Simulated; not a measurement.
# AlSiH (triplet): from Hartree-Fock to the top rungs at distance Al2–H3 = 3.600 Å, 6-31G, part 2 of 2

Gaussian basis; 6-31G, core rule «outside noble gas», up to 10 orbitals frozen. Earlier steps stand in the parts before.

## Step 10: CCSDTQ on ROHF

in.yaml reads:

```yaml
crystal:
  periodic: [false, false, false]
  atoms:
    - {symbol: Si, position_ang: [0.000000, 0.000000, -2.755645]}
    - {symbol: Al, position_ang: [0.000000, 0.000000, -0.422178]}
    - {symbol: H, position_ang: [0.000000, 0.000000, 3.177822]}
basis:
  gaussian: {orbitals: 6-31G}
magnetization: {spin_polarized: false, initial_magnetization: 2}
correlation: {method: ccsdtq, electrons: outside_noble_gas}
```

Launch:

```
dft run in.yaml --threads 1 --pin off --events-out ev --progress --plain --max-ram 2393MiB
```

Standard output, cut to the lines that bear on the results:

```text
Functional definition: HF
  name "HF"
  cite "Fock, Z. Phys. 61, 126 (1930) doi:10.1007/BF01340294"
  parent pbe
[...]
538 factors; integrals over basis functions are off by at most 9.8e-8 eV
[...]
mean field -14453.79640689 eV, -531.1672208183 hartree, gradient 2.8e-6 eV, S^2 2.000000; 22 other end points of the search recorded, 0 dependent functions left out
[...]
determinant -14453.79640689 eV, -531.1672208183 hartree, with singles and doubles -14455.86581709 eV, -531.2432702404 hartree
[...]
reference -14452.58335190 eV, -531.1226418696 hartree; 5, 3 occupied and 13, 15 virtual orbitals, 538 factors
second order -2.60046259 eV of doubles, -0.03410010 eV of singles
cycle   1  -4.69080600 eV  change    4.7e-6 eV  update   5.5e-2
[...]
cycle  42  -4.86641314 eV  change   -1.8e-7 eV  update   4.8e-7
WARN: these amplitudes may be one of several solutions (largest doubles amplitude 0.65, level shift 3.04 eV)
Total energy: -14457.44976504 eV, -531.3014792538 hartree
```

Wall time 64 s (1 thread of Arm Neoverse V1, shared host); peak memory 0.29 GiB.

From the report: correlation -4.8664 eV; T1 0.169; largest double amplitude 0.65. The report flags that the cluster equations may have other roots.

## Step 11: CCSDTQ on UHF

Changes to in.yaml since step 10:

```diff
@@ -8,3 +8,3 @@
   gaussian: {orbitals: 6-31G}
-magnetization: {spin_polarized: false, initial_magnetization: 2}
+magnetization: {spin_polarized: true, initial_magnetization: 2}
 correlation: {method: ccsdtq, electrons: outside_noble_gas}
```

Launched as before.

Standard output, cut to the lines that bear on the results:

```text
Functional definition: HF
  name "HF"
  cite "Fock, Z. Phys. 61, 126 (1930) doi:10.1007/BF01340294"
  parent pbe
[...]
538 factors; integrals over basis functions are off by at most 9.8e-8 eV
[...]
mean field -14455.38561682 eV, -531.2256232060 hartree, gradient 1.9e-6 eV, S^2 3.002767; 26 other end points of the search recorded, 0 dependent functions left out
[...]
10 core orbitals not correlated: weight in the atoms' cores, before any rotation towards them, 1.000 or more for the frozen orbitals, at most 0.000 for the correlated occupied ones
reference -14455.38561682 eV, -531.2256232060 hartree; 5, 3 occupied and 13, 15 virtual orbitals, 538 factors
second order -1.30235448 eV of doubles, -0.00000000 eV of singles
cycle   1  -1.65488196 eV  change   -3.5e-1 eV  update   9.1e-2
[...]
cycle  69  -2.06393958 eV  change   -1.1e-7 eV  update   2.7e-7
Total energy: -14457.44955640 eV, -531.3014715864 hartree
```

Wall time 59 s (1 thread of Arm Neoverse V1, shared host).

From the report: ⟨S²⟩ of the determinant 3.003 (pure triplet: 2.00); correlation -2.0639 eV; T1 0.051; largest double amplitude 0.29. The determinant is far from a pure spin state, so its energy mixes those of several spin states (harmless only where they are near-degenerate, as at dissociation).

## Step 12: CASSCF and MRCISD+Q, 4 electrons in 4 orbitals

Changes to in.yaml since step 11:

```diff
@@ -8,3 +8,3 @@
   gaussian: {orbitals: 6-31G}
-magnetization: {spin_polarized: true, initial_magnetization: 2}
-correlation: {method: ccsdtq, electrons: outside_noble_gas}
+magnetization: {spin_polarized: false, initial_magnetization: 2}
+correlation: {method: fic_mrcisd_q, electrons: outside_noble_gas, active_space: {window: {electrons: 4, orbitals: 4}}}
```

Same command.

Standard output, cut to the lines that bear on the results:

```text
Functional definition: HF
  name "HF"
  cite "Fock, Z. Phys. 61, 126 (1930) doi:10.1007/BF01340294"
  parent pbe
[...]
310 factors; integrals over basis functions are off by at most 2.6e-4 eV
[...]
mean field -14453.79634910 eV, -531.1672186942 hartree, gradient 4.3e-6 eV, S^2 2.000000; 17 other end points of the search recorded, 0 dependent functions left out
[...]
contracted CI cycle   8: correlation -1.92860783 eV, -0.0708750306 hartree, residual 1.52e-2 eV
contracted CI cycle   9: correlation -1.92861620 eV, -0.0708753383 hartree, residual 5.89e-3 eV
contracted CI cycle  10: correlation -1.92861749 eV, -0.0708753855 hartree, residual 1.82e-3 eV
contracted CI cycle  11: correlation -1.92861761 eV, -0.0708753900 hartree, residual 5.60e-4 eV
state -14455.32300600 eV, -531.2233223007 hartree; corrected -14457.50080950 eV, -531.3033551030 hartree
Total energy: -14457.50080950 eV, -531.3033551030 hartree
```

It took 1.7 s on 1 thread of Arm Neoverse V1, shared host.

From the report: 10 determinants; active occupations 1.17, 1.00, 1.00, 0.83.

## Step 13: CASSCF and NEVPT2, 4 electrons in 4 orbitals

Changes to in.yaml since step 12:

```diff
@@ -9,2 +9,2 @@
 magnetization: {spin_polarized: false, initial_magnetization: 2}
-correlation: {method: fic_mrcisd_q, electrons: outside_noble_gas, active_space: {window: {electrons: 4, orbitals: 4}}}
+correlation: {method: sc_nevpt2, electrons: outside_noble_gas, active_space: {window: {electrons: 4, orbitals: 4}}}
```

The command is unchanged.

Standard output, cut to the lines that bear on the results:

```text
Functional definition: HF
  name "HF"
  cite "Fock, Z. Phys. 61, 126 (1930) doi:10.1007/BF01340294"
  parent pbe
[...]
310 factors; integrals over basis functions are off by at most 2.6e-4 eV
[...]
mean field -14453.79634910 eV, -531.1672186942 hartree, gradient 4.3e-6 eV, S^2 2.000000; 17 other end points of the search recorded, 0 dependent functions left out
reference -14453.79451046 eV, -531.1671511257 hartree; 15, 13 occupied and 13, 15 virtual orbitals, 310 factors
state -14455.32300600 eV, -531.2233223007 hartree
state -14455.32300600 eV, -531.2233223007 hartree; corrected -14456.73266928 eV, -531.2751264706 hartree
Total energy: -14456.73266928 eV, -531.2751264706 hartree
```

It took 1.4 s on 1 thread of Arm Neoverse V1, shared host.

From the report: 10 determinants; active occupations 1.17, 1.00, 1.00, 0.83.

## Step 14: CASSCF and MRCISD+Q, 8 electrons in 9 orbitals

Changes to in.yaml since step 13:

```diff
@@ -9,2 +9,2 @@
 magnetization: {spin_polarized: false, initial_magnetization: 2}
-correlation: {method: sc_nevpt2, electrons: outside_noble_gas, active_space: {window: {electrons: 4, orbitals: 4}}}
+correlation: {method: fic_mrcisd_q, electrons: outside_noble_gas, active_space: {window: {electrons: 8, orbitals: 9}, shells: [{species: Al, l: s, shell: 3}, {species: Al, l: p, shell: 3}, {species: H, l: s, shell: 1}, {species: Si, l: s, shell: 3}, {species: Si, l: p, shell: 3}]}}
```

Same command.

Standard output, cut to the lines that bear on the results:

```text
Functional definition: HF
  name "HF"
  cite "Fock, Z. Phys. 61, 126 (1930) doi:10.1007/BF01340294"
  parent pbe
[...]
538 factors; integrals over basis functions are off by at most 9.8e-8 eV
[...]
mean field -14453.79640689 eV, -531.1672208183 hartree, gradient 3.3e-6 eV, S^2 2.000000; 17 other end points of the search recorded, 0 dependent functions left out
[...]
contracted CI cycle   5: correlation -0.64136948 eV, -0.0235698938 hartree, residual 1.24e-2 eV
contracted CI cycle   6: correlation -0.64137395 eV, -0.0235700579 hartree, residual 3.54e-3 eV
contracted CI cycle   7: correlation -0.64137427 eV, -0.0235700695 hartree, residual 1.01e-3 eV
state -14456.79156171 eV, -531.2772907276 hartree; corrected -14457.44967293 eV, -531.3014758690 hartree
Total energy: -14457.44967293 eV, -531.3014758690 hartree
Checks for a lower state left out: starts, orbital_swaps
```

Run time: 6 s. Hardware: 1 thread of Arm Neoverse V1, shared host; peak memory 0.32 GiB.

From the report: 3,880 determinants; active occupations 1.98, 1.90, 1.21, 0.98, 0.98, 0.81, 0.06, 0.06, 0.03.

## Step 15: CASSCF and NEVPT2, 8 electrons in 9 orbitals

in.yaml reads:

```yaml
crystal:
  periodic: [false, false, false]
  atoms:
    - {symbol: Si, position_ang: [0.000000, 0.000000, -2.755645]}
    - {symbol: Al, position_ang: [0.000000, 0.000000, -0.422178]}
    - {symbol: H, position_ang: [0.000000, 0.000000, 3.177822]}
basis:
  gaussian: {orbitals: 6-31G}
magnetization: {spin_polarized: false, initial_magnetization: 2}
correlation: {method: sc_nevpt2, electrons: outside_noble_gas, active_space: {window: {electrons: 8, orbitals: 9}, shells: [{species: Al, l: s, shell: 3}, {species: Al, l: p, shell: 3}, {species: H, l: s, shell: 1}, {species: Si, l: s, shell: 3}, {species: Si, l: p, shell: 3}]}}
```

The command is unchanged.

Standard output, cut to the lines that bear on the results:

```text
Functional definition: HF
  name "HF"
  cite "Fock, Z. Phys. 61, 126 (1930) doi:10.1007/BF01340294"
  parent pbe
[...]
538 factors; integrals over basis functions are off by at most 9.8e-8 eV
[...]
mean field -14453.79640689 eV, -531.1672208183 hartree, gradient 3.3e-6 eV, S^2 2.000000; 17 other end points of the search recorded, 0 dependent functions left out
reference -14453.79640689 eV, -531.1672208183 hartree; 15, 13 occupied and 13, 15 virtual orbitals, 538 factors
state -14456.79156171 eV, -531.2772907276 hartree
state -14456.79156171 eV, -531.2772907276 hartree; corrected -14457.24905924 eV, -531.2941034516 hartree
Total energy: -14457.24905924 eV, -531.2941034516 hartree
Checks for a lower state left out: starts, orbital_swaps
```

Run time: 4.5 s. Hardware: 1 thread of Arm Neoverse V1, shared host.

From the report: 3,880 determinants; active occupations 1.98, 1.90, 1.21, 0.98, 0.98, 0.81, 0.06, 0.06, 0.03.

## Step 16: Full CI

in.yaml reads:

```yaml
crystal:
  periodic: [false, false, false]
  atoms:
    - {symbol: Si, position_ang: [0.000000, 0.000000, -2.755645]}
    - {symbol: Al, position_ang: [0.000000, 0.000000, -0.422178]}
    - {symbol: H, position_ang: [0.000000, 0.000000, 3.177822]}
basis:
  gaussian: {orbitals: 6-31G}
magnetization: {spin_polarized: false, initial_magnetization: 2}
correlation: {method: fci, electrons: outside_noble_gas}
```

The command is unchanged.

Standard output, cut to the lines that bear on the results:

```text
Functional definition: HF
  name "HF"
  cite "Fock, Z. Phys. 61, 126 (1930) doi:10.1007/BF01340294"
  parent pbe
[...]
538 factors; integrals over basis functions are off by at most 9.8e-8 eV
[...]
mean field -14453.79640689 eV, -531.1672208183 hartree, gradient 3.3e-6 eV, S^2 2.000000; 17 other end points of the search recorded, 0 dependent functions left out
[...]
reference -14453.79456747 eV, -531.1671532207 hartree; 5, 3 occupied and 13, 15 virtual orbitals, 538 factors
state -14457.44956672 eV, -531.3014719658 hartree
10 core orbitals not correlated: weight in the atoms' cores, before any rotation towards them, 1.000 or more for the frozen orbitals, at most 0.000 for the correlated occupied ones
state -14457.45075203 eV, -531.3015155250 hartree
Total energy: -14457.45075203 eV, -531.3015155250 hartree
```

Run time: 60 s. Hardware: 1 thread of Arm Neoverse V1, shared host; peak memory 0.36 GiB.

From the report: 2,340,352 determinants, symmetry A2.

## Step 17: How many determinants matter

Natural occupations of the FCI state about the gap (report; correlated orbitals 1 to 10): 1.966, 1.885, 1.222, 0.980, 0.980, 0.793, 0.055, 0.055, 0.030, 0.009. The count of effectively unpaired electrons, Σ n²(2 − n)², is 3.90; a single determinant of this spin has 2.

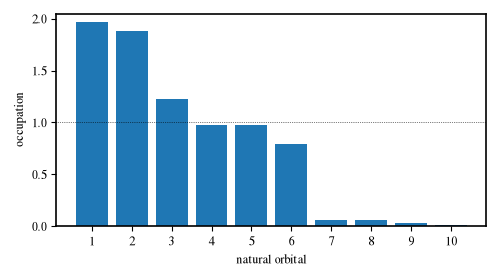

Natural occupations of the FCI state.

## Step 18: The ladder

The yardstick is full CI for this spin, exact in this basis with these frozen cores. Rows without a time come out of other runs: HF, MP2 and CCSD of CCSD(T), CCSDT of CCSDT(Q), CASSCF and MRCISD of the multireference runs.

Differences are taken before rounding.

| method | energy from the lowest RHF (kJ/mol) | from FCI (kJ/mol) | time |
| --- | --- | --- | --- |
| UHF | -153.3 | +199.3 |  |
| RMP2 | -137.2 | +215.4 |  |
| UMP2 | -279.0 | +73.6 |  |
| CISD | -237.9 | +114.7 | 1.6 s |
| RCCSD | -335.5 | +17.0 |  |
| UCCSD | -342.1 | +10.5 |  |
| RCCSD(T) | -354.4 | -1.8 | 4.4 s |
| UCCSD(T) | -347.8 | +4.8 | 3.5 s |
| BCCD(T) | -347.3 | +5.3 | 4.9 s |
| RCCSDT | -350.5 | +2.1 |  |
| UCCSDT | -351.1 | +1.5 |  |
| CISDTQ | -350.0 | +2.6 | 8.5 s |
| RCCSDT(Q) | -353.1 | -0.5 | 12 s |
| UCCSDT(Q) | -352.0 | +0.6 | 10 s |
| RCCSDTQ | -352.5 | +0.1 | 64 s |
| UCCSDTQ | -352.5 | +0.1 | 59 s |
| CASSCF pair | -147.3 | +205.3 |  |
| NEVPT2 pair | -283.3 | +69.3 | 1.4 s |
| MRCISD pair | -333.4 | +19.2 |  |
| MRCISD+Q pair | -357.4 | -4.8 | 1.7 s |
| CASSCF valence | -289.0 | +63.6 |  |
| NEVPT2 valence | -333.1 | +19.5 | 4.5 s |
| MRCISD valence | -350.9 | +1.7 |  |
| MRCISD+Q valence | -352.5 | +0.1 | 6 s |
| FCI | -352.6 | 0 | 60 s |

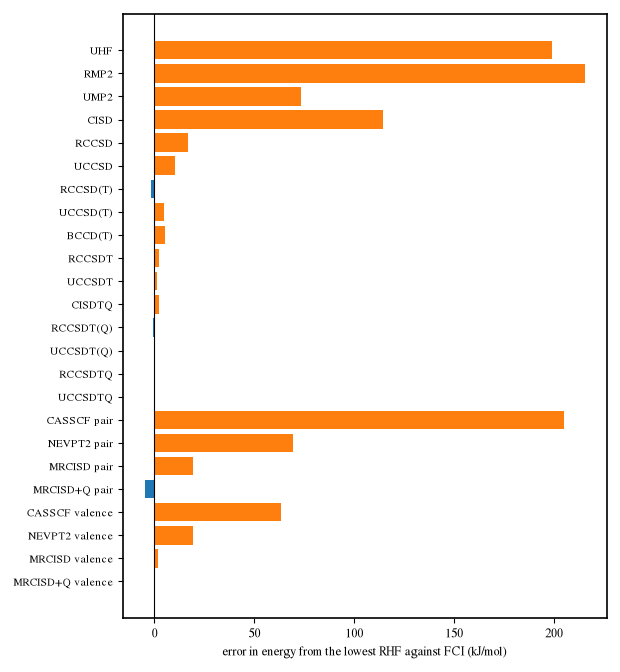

Deviations from FCI, method by method.

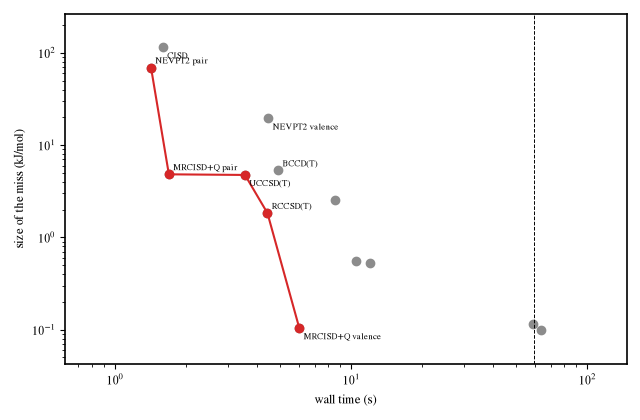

Miss against cost. Red marks the levels that no quicker level drawn beats (of those quicker than the yardstick), and the dashed line is the time of FCI. Only those levels and the largest misses are named. Misses under 0.1 kJ/mol are drawn at that value. Times are from a shared host.

Left out of the table: RHF (another determinant or state than the rows shown).

The program flags RCCSD(T), BCCD(T), RCCSDT(Q), RCCSDTQ as in doubt (see the logs), so those rows may rest on another solution; read them beside their warnings.

## Step 19: Results

This closing draws on all 2 parts.

| quantity | value |
| --- | --- |
| FCI below the RHF energy | -3.6544 eV |
| RMP2 from FCI | +215.4 kJ/mol |
| UMP2 from FCI | +73.6 kJ/mol |
| RCCSD from FCI | +17.0 kJ/mol |
| RCCSD(T) from FCI | -1.8 kJ/mol |
| UCCSD(T) from FCI | +4.8 kJ/mol |
| RCCSDT(Q) from FCI | -0.5 kJ/mol |
| UCCSDT(Q) from FCI | +0.6 kJ/mol |
| NEVPT2 pair from FCI | +69.3 kJ/mol |
| MRCISD+Q pair from FCI | -4.8 kJ/mol |
| NEVPT2 valence from FCI | +19.5 kJ/mol |
| levels within 1 kcal/mol (43 meV) | RCCSD(T), RCCSDT, UCCSDT, CISDTQ, RCCSDT(Q), UCCSDT(Q), RCCSDTQ, UCCSDTQ, MRCISD valence, MRCISD+Q valence |
| T1 diagnostic | 0.285 |
| effectively unpaired electrons | 3.90 |

RCCSD(T) lands -1.8 kJ/mol from the yardstick (0.5 % of the correlation energy). CCSD(T) misses by -1.8 kJ/mol on the restricted determinant and by +4.8 kJ/mol on the unrestricted one; the two need not hold the same state or core. RCCSD(T), RCCSDT(Q), MRCISD+Q pair fall below full CI, which methods that aren't variational can do. With 3.9 effectively unpaired electrons against 2 the state is strongly multireference. Coupled cluster on one determinant still stays close here. Of the multireference levels listed MRCISD+Q valence comes nearest in total energy (+0.1 kJ/mol), which doesn't show that its space is the better one. Coupled cluster took another determinant than the lowest Hartree-Fock one. These misses are within one basis, not against nature; the frozen cores of restricted and unrestricted runs differ, which can shift their rows.

MRCISD+Q valence reaches 0.1 kJ/mol from the reference in 6 s, where FCI took 60 s; the quickest level in the cost chart, NEVPT2 pair, takes 1.4 s and misses by 69.3 kJ/mol.
